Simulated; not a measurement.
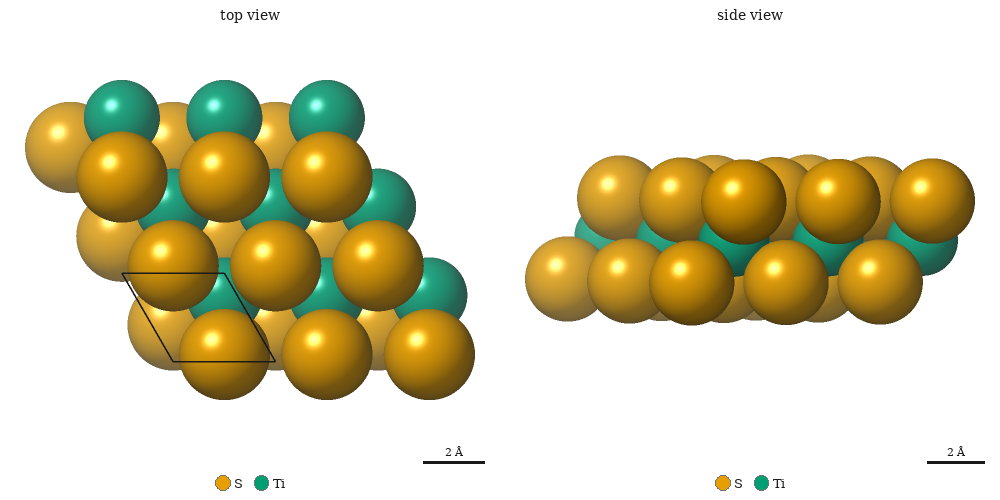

Monolayer TiS2, seen from above and from the side.

The calculation used an electronic-structure code, DFT PBE+D3(BJ), scalar-relativistic, plane waves, PAW. Cutoff 420 eV, 30 × 30 k-points, Gaussian smearing 0.05 eV, dipole correction. No spin polarisation. No Hubbard term, so a correlated insulator may come out metallic. The run warns that the functional's potential is rough in the thin density of the vacuum, where the tip is; weak contrasts and barriers may feel it.

Images follow the Tersoff–Hamann model: the current is the local density of the sample's states between the Fermi level and the bias, at the tip's centre. Bias windows are sharp sums over the levels of the k mesh.

```yaml
crystal:
  lattice:
    - [3.36850, 0.00000, 0.00000]
    - [-1.68425, 2.91724, 0.00000]
    - [0.00000, 0.00000, 20.86496]
  atoms:
    - { symbol: S, position: [0.20825, 0.41650, 0.43135] }
    - { symbol: Ti, position: [0.87449, 0.74898, 0.50000] }
    - { symbol: S, position: [0.54158, 0.08316, 0.56865] }
```

Question: Predict the constant-current image at a set point of 2.1 × 10⁻⁷ e/Å³ at −1.00 V.

Answer: The brightest spots lie over the top S atoms; the darkest points are over the Ti atoms 1.4 Å below the top plane. The corrugation is 8 pm at a mean tip height of 4.5 Å. So weak a contrast (8 pm) depends on the k-mesh and on the tip.

Question: What does a constant-current image at a set point of 2.9 × 10⁻⁶ e/Å³ show at +1.00 V?

Answer: The brightest spots lie over the top S atoms; the darkest points are over the Ti atoms 1.4 Å below the top plane. The corrugation is 28 pm at a mean tip height of 4.0 Å.

The computed images, with the atoms seen from above drawn over one corner (deeper ones smaller):

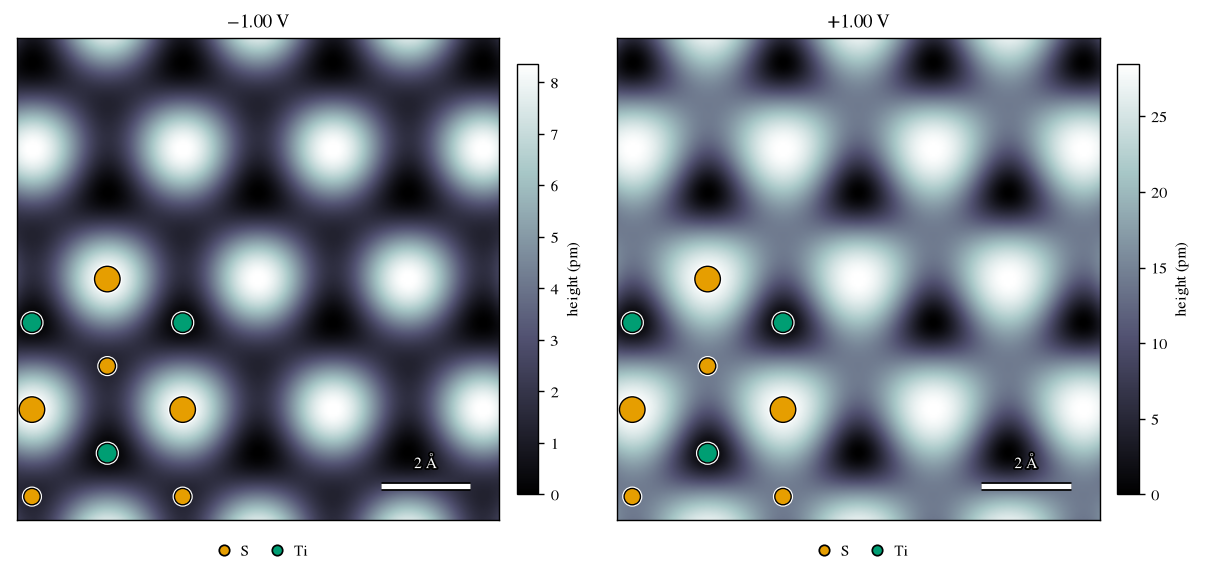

Timing: 3 timed runs behind this (inputs of 3 atoms) took 24 s to 5.7 min of wall time each, on one thread of Arm Neoverse N1. Among them: PBE+D3(BJ) relaxation, 24 s. Launch command: `dft run input.yaml --threads 1 --pin off --max-ram 2211MiB --backend cpu --events-out ev --progress --plain --runs-dir out`. The hosts were shared, so the times are rough. The program was a development build.
